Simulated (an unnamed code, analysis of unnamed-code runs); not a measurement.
**Charge state 0 of O_i (6-fold void) in Na2MoO4 (Fd-3m)**

Wanted: the geometry of O_i (6-fold void) at charge 0 in Na2MoO4 (Fd-3m), and the states that it brings. We take a cell of 56 host atoms with 1 O put in.

Program: the unnamed code. Level of theory: plane-wave PAW DFT, PBEsol; relaxation and single points of a defect supercell. Results are calculated unless marked as measured.

## (1) The structure

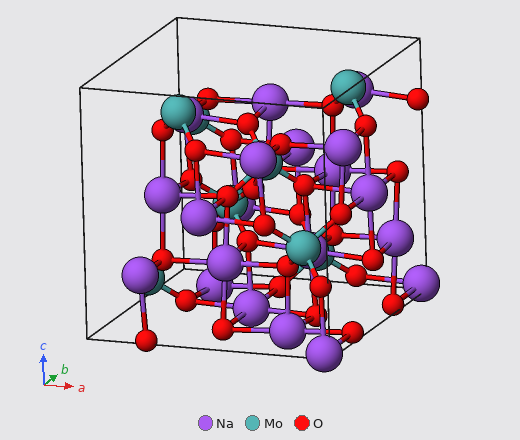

The cell as given, slightly off an axis (sodium purple, molybdenum teal, oxygen red). Some periodic images of atoms are drawn too.

The cell holds 57 atoms: 16 Na, 8 Mo and 33 O. Cell: a = 9.086 Å, b = 9.086 Å, c = 9.086 Å, α = 90.0°, β = 90.0°, γ = 90.0°. It derives from Na2MoO4 (space group Fd-3m). Nearest the centre at fractional (0.397, 0.625, 0.353): O57 at 0.00 Å, O36 at 1.98 Å, O54 at 1.98 Å, Mo20 at 1.99 Å, Mo22 at 1.99 Å, O49 at 2.19 Å, O26 at 2.19 Å, O30 at 2.37 Å.

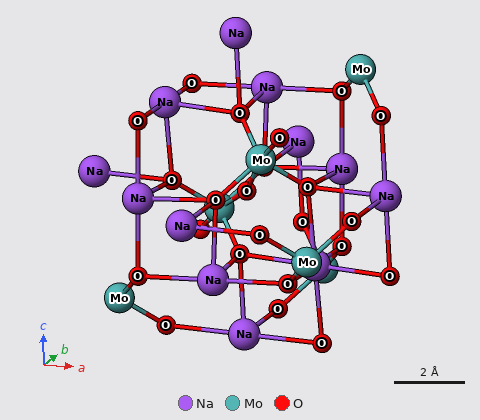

The atoms within 5 Å of the centre.

Known beforehand: the electronic dielectric constant, 2.94, and the static one, 6.43, from a response run on this crystal (DFPT, PBEsol) at that run's own cell.

The cell's shortest repeat is 9.1 Å.

## (2) Relaxing the atoms, PBEsol

Random displacements of about 0.05 Å break the site symmetry at the start, so that the relaxation can reach a distorted minimum if there is one. Forces are taken at the zone centre alone.

Input file q0.relax_smeared/input.yaml:

```yaml
crystal:
  lattice:
    - [9.08595436, 0.0, 0.0]
    - [0.0, 9.08595436, 0.0]
    - [0.0, 0.0, 9.08595436]
  atoms:
    - { symbol: Na, position: [0.125, 0.125, 0.125] }
    - { symbol: Na, position: [0.125, 0.625, 0.625] }
    - { symbol: Na, position: [0.625, 0.125, 0.625] }
    - { symbol: Na, position: [0.625, 0.625, 0.125] }
    - { symbol: Na, position: [0.125, 0.375, 0.375] }
    - { symbol: Na, position: [0.125, 0.875, 0.875] }
    - { symbol: Na, position: [0.625, 0.375, 0.875] }
    - { symbol: Na, position: [0.625, 0.875, 0.375] }
    - { symbol: Na, position: [0.375, 0.375, 0.125] }
    - { symbol: Na, position: [0.375, 0.875, 0.625] }
    - { symbol: Na, position: [0.875, 0.375, 0.625] }
    - { symbol: Na, position: [0.875, 0.875, 0.125] }
    - { symbol: Na, position: [0.375, 0.125, 0.375] }
    - { symbol: Na, position: [0.375, 0.625, 0.875] }
    - { symbol: Na, position: [0.875, 0.125, 0.875] }
    - { symbol: Na, position: [0.875, 0.625, 0.375] }
    - { symbol: Mo, position: [0.0, 0.0, 0.5] }
    - { symbol: Mo, position: [0.0, 0.5, 0.0] }
    - { symbol: Mo, position: [0.5, 0.0, 0.0] }
    - { symbol: Mo, position: [0.5, 0.5, 0.5] }
    - { symbol: Mo, position: [0.25, 0.25, 0.75] }
    - { symbol: Mo, position: [0.25, 0.75, 0.25] }
    - { symbol: Mo, position: [0.75, 0.25, 0.25] }
    - { symbol: Mo, position: [0.75, 0.75, 0.75] }
    - { symbol: O, position: [0.36275191, 0.36275191, 0.86275191] }
    - { symbol: O, position: [0.36275191, 0.86275191, 0.36275191] }
    - { symbol: O, position: [0.86275191, 0.36275191, 0.36275191] }
    - { symbol: O, position: [0.86275191, 0.86275191, 0.86275191] }
    - { symbol: O, position: [0.38724809, 0.11275191, 0.11275191] }
    - { symbol: O, position: [0.38724809, 0.61275191, 0.61275191] }
    - { symbol: O, position: [0.88724809, 0.11275191, 0.61275191] }
    - { symbol: O, position: [0.88724809, 0.61275191, 0.11275191] }
    - { symbol: O, position: [0.11275191, 0.11275191, 0.38724809] }
    - { symbol: O, position: [0.11275191, 0.61275191, 0.88724809] }
    - { symbol: O, position: [0.61275191, 0.11275191, 0.88724809] }
    - { symbol: O, position: [0.61275191, 0.61275191, 0.38724809] }
    - { symbol: O, position: [0.11275191, 0.38724809, 0.11275191] }
    - { symbol: O, position: [0.11275191, 0.88724809, 0.61275191] }
    - { symbol: O, position: [0.61275191, 0.38724809, 0.61275191] }
    - { symbol: O, position: [0.61275191, 0.88724809, 0.11275191] }
    - { symbol: O, position: [0.13724809, 0.13724809, 0.86275191] }
    - { symbol: O, position: [0.13724809, 0.63724809, 0.36275191] }
    - { symbol: O, position: [0.63724809, 0.13724809, 0.36275191] }
    - { symbol: O, position: [0.63724809, 0.63724809, 0.86275191] }
    - { symbol: O, position: [0.13724809, 0.36275191, 0.63724809] }
    - { symbol: O, position: [0.13724809, 0.86275191, 0.13724809] }
    - { symbol: O, position: [0.63724809, 0.36275191, 0.13724809] }
    - { symbol: O, position: [0.63724809, 0.86275191, 0.63724809] }
    - { symbol: O, position: [0.38724809, 0.38724809, 0.38724809] }
    - { symbol: O, position: [0.38724809, 0.88724809, 0.88724809] }
    - { symbol: O, position: [0.88724809, 0.38724809, 0.88724809] }
    - { symbol: O, position: [0.88724809, 0.88724809, 0.38724809] }
    - { symbol: O, position: [0.36275191, 0.13724809, 0.63724809] }
    - { symbol: O, position: [0.36275191, 0.63724809, 0.13724809] }
    - { symbol: O, position: [0.86275191, 0.13724809, 0.13724809] }
    - { symbol: O, position: [0.86275191, 0.63724809, 0.63724809] }
    - { symbol: O, position: [0.397476, 0.625, 0.352524] }
  host:
    repeats: [1, 1, 1]
    atoms:
      - { symbol: Na, position: [0.125, 0.125, 0.125] }
      - { symbol: Na, position: [0.125, 0.625, 0.625] }
      # ... 54 more atoms of the perfect host
basis:
  ecutwfc: 420
  xc_grid: 2
hamiltonian:
  xc: pbesol
  pseudopotentials: { kind: paw, paw: { folder: soft_1 }, xc_functional: pbe }
kpoints:
  mp_grid: { grid: [1, 1, 1] }
scf:
  occupations: { method: fermi_dirac, width: 0.01 }
  max_iter: 80
output:
  forces: true
  charged_corrections:
    epsilon: 2.94
    static_epsilon: 6.43
    defect_position: [0.397476, 0.625, 0.352524]
relax:
  f_tol: 0.01
  max_steps: 80
  random_displacement: { amplitude: 0.05, seed: 7891 }
checkpoint:
  write: "../q0.relax_smeared.run"
  compress: false
  write_wavefunctions: true
  write_every: 100000
```

Command:

```sh
$ dft run input.yaml --threads 4 --pin off --max-ram 11304MiB --backend cpu --events-out ev --progress --plain --runs-dir out
```

Numbers of over 12 decimals in the logs are rounded to 6 here.

The program printed:

```text
[... repeated set-up lines and file paths are left out, and long positions are rounded to six places ...]
Engine: dft, aarch64-unknown-linux-gnu
Pseudopotentials: kind: paw
Pseudopotential: Na, paw, valence charge 9, recommended cutoff 420 eV (normal), soft_1/Na.paw
Pseudopotential: Mo, paw, valence charge 14, recommended cutoff 420 eV (normal), soft_1/Mo.paw
Pseudopotential: O, paw, valence charge 6, recommended cutoff 420 eV (normal), soft_1/O.paw
Functional definition: PBEsol
  exchange = pbesol_x
  correlation = pbesol_c
Crystal: 57 atoms, lattice volume = 750.087 Å³
Basis set: ecut = 420 eV, 14771 PW (Γ), exchange–correlation on 128×128×128 points (8 copies of the dense FFT grid, shifted against one another)
Bands: 284, of which v1, the nominal top of the filled ones, is band 227 counted from 1 (226 counted from 0)
Symmetry: 1 space group operations
k-points: 1
Non-local potential: Na, projectors of the file, l = 0: 3, l = 1: 2, l = 2: 1
Non-local potential: Mo, projectors of the file, l = 0: 3, l = 1: 2, l = 2: 2, l = 3: 1
Non-local potential: O, projectors of the file, l = 0: 2, l = 1: 2, l = 2: 1
PAW form: soft (Blöchl's): semilocal exchange-correlation on the pseudo side does not see the compensation charge
PAW frozen core: Na, regenerated for the run's functional, and the local potential with it (the file was generated under x = pbe(κ = 0.804, μ = 0.219515), c = pbe(β = 0.066725))
PAW frozen core: Mo, regenerated for the run's functional, and the local potential with it (the file was generated under x = pbe(κ = 0.804, μ = 0.219515), c = pbe(β = 0.066725))
PAW frozen core: O, regenerated for the run's functional, and the local potential with it (the file was generated under x = pbe(κ = 0.804, μ = 0.219515), c = pbe(β = 0.066725))
PAW one-centre angular grid: Na, 110 points (default); XC on 64 Gauss nodes
PAW one-centre angular grid: Mo, 590 points (default); XC on 64 Gauss nodes
PAW one-centre angular grid: O, 110 points (default); XC on 64 Gauss nodes
Initial density: superposition of atomic densities (chi_scale 0.1, normalization cell, long waves kept (reshape's long-wave potential 0.31 eV rms))
Initial wavefunctions: pseudopotential atomic-orbital guess
Functional: x = pbesol(κ = 0.804, μ = 0.123457), c = pbesol(β = 0.046)
SCF iter   1: F=—  HF=-81377.164424 eV  |F-HF|=—  |Δ(HF+E_count)|=         —  Δρ=1.23e-1  dr2=1.94e2  ethr=3.10e-3  ⟨swp⟩=6.0  Hψ=994  notcnv=0
preconditioner: auto → Resta (q_TF=auto, 2.509 Å⁻¹)  ε∞=4.0  [insulator: Δε(μ)=0.222 eV  Ē_g=12.706 eV  σ=0.010 eV  W_gap=1.00  n_scr=202 (ndim 8)  ℏωp=21.9 eV  f_vac=0.000  D(μ)=0.01/eV (n_scr^D=0)  ε∞_Penn≈4.0]
SCF iter   2: F=—  HF=-81338.985396 eV  |F-HF|=—  |Δ(HF+E_count)|=    3.82e1  Δρ=6.25e-2  dr2=4.93e1  ethr=3.10e-3  ⟨swp⟩=3.0  Hψ=564  notcnv=0  defer=48
SCF iter   3: F=—  HF=-81329.503870 eV  |F-HF|=—  |Δ(HF+E_count)|=    9.48e0  Δρ=5.00e-2  dr2=7.04e0  ethr=3.10e-3  ⟨swp⟩=4.0  Hψ=500  notcnv=0  defer=48
SCF iter   4: F=—  HF=-81328.025507 eV  |F-HF|=—  |Δ(HF+E_count)|=    1.48e0  Δρ=2.69e-2  dr2=2.17e0  ethr=1.55e-3  ⟨swp⟩=2.0  Hψ=467  notcnv=0  defer=48
SCF iter   5: F=—  HF=-81328.092426 eV  |F-HF|=—  |Δ(HF+E_count)|=   6.69e-2  Δρ=3.74e-2  dr2=3.48e0  ethr=4.78e-4  ⟨swp⟩=4.0  Hψ=388  notcnv=0  defer=48
SCF iter   6: F=—  HF=-81327.621148 eV  |F-HF|=—  |Δ(HF+E_count)|=   4.71e-1  Δρ=2.87e-2  dr2=2.09e0  ethr=4.78e-4  ⟨swp⟩=2.0  Hψ=459  notcnv=0  defer=48
SCF iter   7: F=—  HF=-81327.634884 eV  |F-HF|=—  |Δ(HF+E_count)|=   1.37e-2  Δρ=2.14e-2  dr2=1.37e0  ethr=4.60e-4  ⟨swp⟩=2.0  Hψ=368  notcnv=0  defer=48
SCF iter   8: F=—  HF=-81327.586610 eV  |F-HF|=—  |Δ(HF+E_count)|=   4.83e-2  Δρ=1.95e-2  dr2=1.06e0  ethr=3.03e-4  ⟨swp⟩=2.0  Hψ=237  notcnv=0  defer=48
SCF iter   9: F=—  HF=-81327.463915 eV  |F-HF|=—  |Δ(HF+E_count)|=   1.23e-1  Δρ=1.50e-2  dr2=6.39e-1  ethr=2.33e-4  ⟨swp⟩=2.0  Hψ=237  notcnv=0  defer=48
SCF iter  10: F=—  HF=-81327.420645 eV  |F-HF|=—  |Δ(HF+E_count)|=   4.33e-2  Δρ=6.49e-3  dr2=1.45e-1  ethr=1.41e-4  ⟨swp⟩=1.0  Hψ=236  notcnv=0  defer=48
SCF iter  11: F=—  HF=-81327.426376 eV  |F-HF|=—  |Δ(HF+E_count)|=   5.73e-3  Δρ=1.14e-2  dr2=3.00e-1  ethr=3.19e-5  ⟨swp⟩=2.0  Hψ=332  notcnv=0  defer=48
SCF iter  12: F=—  HF=-81327.431124 eV  |F-HF|=—  |Δ(HF+E_count)|=   4.75e-3  Δρ=1.13e-2  dr2=3.87e-1  ethr=3.19e-5  ⟨swp⟩=2.0  Hψ=237  notcnv=0  defer=48
SCF iter  13: F=—  HF=-81327.427452 eV  |F-HF|=—  |Δ(HF+E_count)|=   3.67e-3  Δρ=1.00e-2  dr2=3.01e-1  ethr=3.19e-5  ⟨swp⟩=1.0  Hψ=236  notcnv=0  defer=48
SCF iter  14: F=—  HF=-81327.420486 eV  |F-HF|=—  |Δ(HF+E_count)|=   6.97e-3  Δρ=5.47e-3  dr2=9.24e-2  ethr=3.19e-5  ⟨swp⟩=1.0  Hψ=236  notcnv=0  defer=48
SCF iter  15: F=—  HF=-81327.419470 eV  |F-HF|=—  |Δ(HF+E_count)|=   1.02e-3  Δρ=3.78e-3  dr2=3.65e-2  ethr=2.04e-5  ⟨swp⟩=1.0  Hψ=236  notcnv=0  defer=48
SCF iter  16: F=—  HF=-81327.418575 eV  |F-HF|=—  |Δ(HF+E_count)|=   8.95e-4  Δρ=1.34e-3  dr2=5.09e-3  ethr=8.05e-6  ⟨swp⟩=1.0  Hψ=236  notcnv=0  defer=48
SCF iter  17: F=—  HF=-81327.418509 eV  |F-HF|=—  |Δ(HF+E_count)|=   6.61e-5  Δρ=9.82e-4  dr2=2.37e-3  ethr=1.12e-6  ⟨swp⟩=1.0  Hψ=236  notcnv=0  defer=48
SCF iter  18: F=—  HF=-81327.426201 eV  |F-HF|=—  |Δ(HF+E_count)|=   7.69e-3  Δρ=2.18e-4  dr2=1.33e-4  ethr=5.21e-7  ⟨swp⟩=1.0  Hψ=236  notcnv=0  defer=48
SCF iter  19: F=—  HF=-81327.426198 eV  |F-HF|=—  |Δ(HF+E_count)|=   2.87e-6  Δρ=2.01e-4  dr2=1.18e-4  ethr=2.94e-8  ⟨swp⟩=1.0  Hψ=236  notcnv=0  defer=48
SCF iter  20: F=—  HF=-81327.426203 eV  |F-HF|=—  |Δ(HF+E_count)|=   4.94e-6  Δρ=5.20e-4  dr2=8.80e-4  ethr=2.59e-8  ⟨swp⟩=2.0  Hψ=367  notcnv=0  defer=48  recentre
SCF iter  21: F=—  HF=-81327.426186 eV  |F-HF|=—  |Δ(HF+E_count)|=   1.77e-5  Δρ=7.92e-5  dr2=3.27e-5  ethr=2.59e-8  ⟨swp⟩=1.0  Hψ=236  notcnv=0  defer=48
SCF iter  22: F=—  HF=-81327.426187 eV  |F-HF|=—  |Δ(HF+E_count)|=   8.35e-7  Δρ=7.99e-5  dr2=2.80e-5  ethr=7.21e-9  ⟨swp⟩=1.0  Hψ=236  notcnv=0  defer=48
SCF iter  23: F=-81327.426186 eV  HF=-81327.426187 eV  |F-HF|=1.33e-6  |Δ(HF+E_count)|=   4.04e-7  Δρ=1.74e-5  dr2=1.76e-6  ethr=5.51e-10  ⟨swp⟩=2.0  Hψ=703  notcnv=0
SCF 1 converged in 23 iterations: F = -81327.426186 eV  dr2 = 1.76e-6
  greatest PAW one-centre occupation: 0.999 electrons in one spin orbital (limit 2), on the Na atom at site 15 (counted from 0), in its partial waves of l = 0
relax step   1: F+E_penalty+E_count = -81327.42618563 eV  Δ(F+E_penalty+E_count) = +0.000e0 eV  max|allowed force component| = 4.419e0 eV/Å  Δτ_max = 0.0000 Å  (23 SCF iters, dr2 threshold 2.50e-6 eV, accepted)
[... the SCF cycles and remarks between the steps are left out from here to the last step ...]
relax step   2: F+E_penalty+E_count = -81329.84990501 eV  Δ(F+E_penalty+E_count) = -2.424e0 eV  max|allowed force component| = 9.897e-1 eV/Å  Δτ_max = 0.1989 Å  (17 SCF iters, dr2 threshold 1.00e-4 eV, accepted)
relax step   3: F+E_penalty+E_count = -81330.45468062 eV  Δ(F+E_penalty+E_count) = -6.048e-1 eV  max|allowed force component| = 1.715e0 eV/Å  Δτ_max = 0.2000 Å  (10 SCF iters, dr2 threshold 6.12e-5 eV, accepted)
relax step   4: F+E_penalty+E_count = -81331.04428928 eV  Δ(F+E_penalty+E_count) = -5.896e-1 eV  max|allowed force component| = 1.887e0 eV/Å  Δτ_max = 0.1949 Å  (8 SCF iters, dr2 threshold 1.00e-4 eV, accepted)
relax step   5: F+E_penalty+E_count = -81331.60374981 eV  Δ(F+E_penalty+E_count) = -5.595e-1 eV  max|allowed force component| = 1.194e0 eV/Å  Δτ_max = 0.1950 Å  (8 SCF iters, dr2 threshold 1.00e-4 eV, accepted)
relax step   6: F+E_penalty+E_count = -81331.92756561 eV  Δ(F+E_penalty+E_count) = -3.238e-1 eV  max|allowed force component| = 8.027e-1 eV/Å  Δτ_max = 0.1950 Å  (7 SCF iters, dr2 threshold 1.00e-4 eV, accepted)
relax step   7: F+E_penalty+E_count = -81332.12637418 eV  Δ(F+E_penalty+E_count) = -1.988e-1 eV  max|allowed force component| = 9.166e-1 eV/Å  Δτ_max = 0.1607 Å  (7 SCF iters, dr2 threshold 1.00e-4 eV, accepted)
relax step   8: F+E_penalty+E_count = -81332.36828109 eV  Δ(F+E_penalty+E_count) = -2.419e-1 eV  max|allowed force component| = 1.108e0 eV/Å  Δτ_max = 0.1988 Å  (7 SCF iters, dr2 threshold 1.00e-4 eV, accepted)
relax step   9: F+E_penalty+E_count = -81332.44736825 eV  Δ(F+E_penalty+E_count) = -7.909e-2 eV  max|allowed force component| = 1.611e0 eV/Å  Δτ_max = 0.1949 Å  (7 SCF iters, dr2 threshold 1.00e-4 eV, accepted)
relax step  10: F+E_penalty+E_count = -81332.66969761 eV  Δ(F+E_penalty+E_count) = -2.223e-1 eV  max|allowed force component| = 4.049e-1 eV/Å  Δτ_max = 0.2000 Å  (8 SCF iters, dr2 threshold 1.00e-4 eV, accepted)
relax step  11: F+E_penalty+E_count = -81332.73402442 eV  Δ(F+E_penalty+E_count) = -6.433e-2 eV  max|allowed force component| = 3.210e-1 eV/Å  Δτ_max = 0.1967 Å  (8 SCF iters, dr2 threshold 1.04e-5 eV, accepted)
relax step  12: F+E_penalty+E_count = -81332.74244053 eV  Δ(F+E_penalty+E_count) = -8.416e-3 eV  max|allowed force component| = 3.148e-1 eV/Å  Δτ_max = 0.0297 Å  (6 SCF iters, dr2 threshold 6.51e-6 eV, accepted)
relax step  13: F+E_penalty+E_count = -81332.75682304 eV  Δ(F+E_penalty+E_count) = -1.438e-2 eV  max|allowed force component| = 3.792e-2 eV/Å  Δτ_max = 0.0326 Å  (6 SCF iters, dr2 threshold 6.23e-5 eV, accepted)
relax step  14: F+E_penalty+E_count = -81332.75682496 eV  Δ(F+E_penalty+E_count) = -1.919e-6 eV  max|allowed force component| = 3.794e-2 eV/Å  Δτ_max = 0.0000 Å  (5 SCF iters, accepted)
relax step  15: F+E_penalty+E_count = -81332.75759845 eV  Δ(F+E_penalty+E_count) = -7.735e-4 eV  max|allowed force component| = 1.040e-2 eV/Å  Δτ_max = 0.0148 Å  (8 SCF iters, accepted)
SCF iter   1: F=—  HF=-81332.750685 eV  |F-HF|=—  |Δ(HF+E_count)|=         —  Δρ=3.36e-4  dr2=3.76e-4  ethr=8.42e-7  ⟨swp⟩=4.0  Hψ=619  notcnv=0  defer=49
SCF iter   2: F=—  HF=-81332.750616 eV  |F-HF|=—  |Δ(HF+E_count)|=   6.87e-5  Δρ=1.83e-4  dr2=1.09e-4  ethr=8.28e-8  ⟨swp⟩=2.0  Hψ=458  notcnv=0  defer=49
SCF iter   3: F=—  HF=-81332.750591 eV  |F-HF|=—  |Δ(HF+E_count)|=   2.54e-5  Δρ=9.17e-5  dr2=4.37e-5  ethr=2.40e-8  ⟨swp⟩=2.0  Hψ=414  notcnv=0  defer=49
SCF iter   4: F=—  HF=-81332.757686 eV  |F-HF|=—  |Δ(HF+E_count)|=   7.10e-3  Δρ=2.34e-5  dr2=2.94e-6  ethr=9.63e-9  ⟨swp⟩=2.0  Hψ=454  notcnv=0  defer=49
SCF iter   5: F=—  HF=-81332.757687 eV  |F-HF|=—  |Δ(HF+E_count)|=   8.05e-7  Δρ=1.22e-5  dr2=8.75e-7  ethr=6.48e-10  ⟨swp⟩=2.0  Hψ=366  notcnv=0  defer=49
SCF iter   6: F=—  HF=-81332.757687 eV  |F-HF|=—  |Δ(HF+E_count)|=   5.45e-7  Δρ=7.99e-6  dr2=4.95e-7  ethr=1.93e-10  ⟨swp⟩=2.0  Hψ=365  notcnv=0  defer=49
SCF iter   7: F=-81332.757687 eV  HF=-81332.757687 eV  |F-HF|=1.10e-8  |Δ(HF+E_count)|=   6.66e-8  Δρ=1.97e-6  dr2=2.97e-8  ethr=2.20e-11  ⟨swp⟩=2.0  Hψ=872  notcnv=0
SCF 16 converged in 7 iterations: F = -81332.757687 eV  dr2 = 2.97e-8
relax step  16: F+E_penalty+E_count = -81332.75768735 eV  Δ(F+E_penalty+E_count) = -8.890e-5 eV  max|allowed force component| = 3.252e-3 eV/Å  Δτ_max = 0.0039 Å  (7 SCF iters, accepted)
NSCF: frozen V_eff on 1 k-points
the band table was solved once a step of the walk had ended and its energy, with any forces and stress, was formed, with the checks that follow a solve (1021 applications of the Hamiltonian). They found nothing against the state; [...]
SCF converged after 7 iterations
Free energy (F): -81332.757687 eV
Harris-Foulkes:  -81332.757687 eV  (|F-HF|=1.10e-8)
Internal energy: -81332.757687 eV  (E = F + TS)
E sigma→0 (E₀):  -81332.757687 eV
Fermi energy:    6.767874 eV
--- Per-component energies (eV) ---
  E_band       = -5556.021587
  E_kinetic    = 10720.362992
  E_local      = -44219.757216  (includes V_loc(G=0)·N_el)
  E_nonlocal   = 7374.212132
  E_hartree    = 15152.078991
  E_xc         = -4308.805888
  E_vxc        = -5487.317170  (∫ρ·V_xc dr)
  E_paw        = -34926.693041  (= ΣΔE_a)
  E_vpaw       = -4247.714662  (= ΣTr[D̂ρ^β])
  E_aug_tail   = 0.026534  (compensation charges beyond the density's cutoff)
  E_ewald      = -31127.896193
  E_core_change = 3.714002  (= ΣΔE_core)
  E_smearing   = -0.000000  (= −TS)
  E_closure    = 0.000000  (closes the sum)
  Σ components = -81332.757687   (vs F -81332.757687, Δ=0.00e0)
--- Forces (eV/Å), atoms counted from 1 ---
  atom   1  Na    -0.00002481    -0.00015804     0.00016867
  atom   2  Na     0.00031357    -0.00004007     0.00051987
  [... 1 atom left out ...]
  atom   4  Na    -0.00021470    -0.00023617     0.00023672
  [... 15 atoms left out ...]
  atom  20  Mo     0.00050756     0.00033775     0.00069119
  [... 1 atom left out ...]
  atom  22  Mo     0.00212324     0.00012928    -0.00245725
  [... 3 atoms left out ...]
  atom  26  O      0.00025808     0.00088311     0.00019275
  [... 3 atoms left out ...]
  atom  30  O     -0.00018436     0.00024828     0.00016979
  [... 5 atoms left out ...]
  atom  36  O      0.00093688     0.00000506    -0.00012117
  [... 5 atoms left out ...]
  atom  42  O     -0.00022077    -0.00098049    -0.00010166
  [... 6 atoms left out ...]
  atom  49  O     -0.00011128    -0.00027222     0.00017303
  [... 4 atoms left out ...]
  atom  54  O      0.00190981     0.00063311     0.00307991
  [... 2 atoms left out ...]
  atom  57  O     -0.00325387    -0.00015131    -0.00194815
  max |Σ_I F_I| component: 3.18e-4 eV/Å
--- Band table (eV) ---
  k-point 0: bands = ["-56.3264", "-55.9621", "-55.9404", "-55.9403", [... 276 left out ...] "14.2628", "14.3241", "14.3248", "14.3525"]
--- Relaxed structure (16 steps of the walk, 16 accepted, 0 SCFs on fresh bases) ---
  F+E_penalty+E_count = -81332.75768735 eV   max|allowed force component| = 3.252e-3 eV/Å
  atoms:
    - { symbol: Na, position: [0.125647, 0.126902, 0.128654] }
    - { symbol: Na, position: [0.123014, 0.625931, 0.629231] }
    [... 1 atom left out ...]
    - { symbol: Na, position: [0.646871, 0.621871, 0.121404] }
    [... 15 atoms left out ...]
    - { symbol: Mo, position: [0.500867, 0.498071, 0.499360] }
    [... 1 atom left out ...]
    - { symbol: Mo, position: [0.243674, 0.755275, 0.259670] }
    [... 3 atoms left out ...]
    - { symbol: O, position: [0.353223, 0.872606, 0.370675] }
    [... 3 atoms left out ...]
    - { symbol: O, position: [0.385710, 0.614825, 0.605784] }
    [... 5 atoms left out ...]
    - { symbol: O, position: [0.620158, 0.608587, 0.391442] }
    [... 5 atoms left out ...]
    - { symbol: O, position: [0.131455, 0.645621, 0.371897] }
    [... 6 atoms left out ...]
    - { symbol: O, position: [0.388796, 0.381392, 0.390029] }
    [... 4 atoms left out ...]
    - { symbol: O, position: [0.298072, 0.633828, 0.089441] }
    [... 2 atoms left out ...]
    - { symbol: O, position: [0.413959, 0.633936, 0.205290] }
```

Elapsed: 80 s, on 4 threads of Arm Neoverse V1, shared host; peak memory 0.99 GiB; 5 min of CPU time.

(Part 1 of 2 ends here.)

[Logs are printed without paths, hosts, clocks, repeated set-up lines and the standing remarks that a program may print on its own settings, such as how far it seeks lower states.]

[Hosts, paths, dates, database ids (printed as entryN), source tags and the programs' standing remarks are cut or masked in the printed files.]

[A defect's name tells the site on which it was built; relaxed atoms can leave that site.]

[For some hosts the program warned that the k-mesh of the response run may be too coarse for force constants and the static dielectric constant; such warnings are not shown here.]
